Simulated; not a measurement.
# Magnetic order in a calculation of Sc₃FeC₄

Sc₃FeC₄ in the orthorhombic space group Immm. Collinear spins, PBE. Red arrows stand for moments up, blue ones for moments down; the arrows' direction in space is only a way to draw them. Other atoms are drawn small. Thin lines mark a cell that repeats in the calculation.

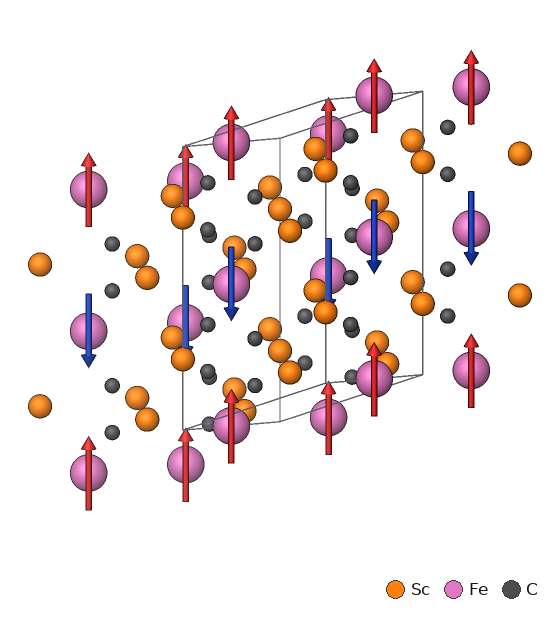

The Fe atoms carry 0.78 μB each, as the program attributes them to the atoms. Counted once each, as many moments point up as down, so the order is antiferromagnetic; the picture shows some atoms more than once. Seen from any one Fe atom, both Fe at 3.37 Å are parallel; both Fe at 4.38 Å are antiparallel; all four Fe at 5.53 Å are antiparallel. One run doesn't tell whether another order has a lower energy.

The run (SCF, PBE, spin-polarised, Sc3FeC4, 16 atoms, k-mesh 14×7×14, cutoff 420 eV) took 2.2 min on 4 threads of AMD EPYC 7B13 (Zen 3), shared host.
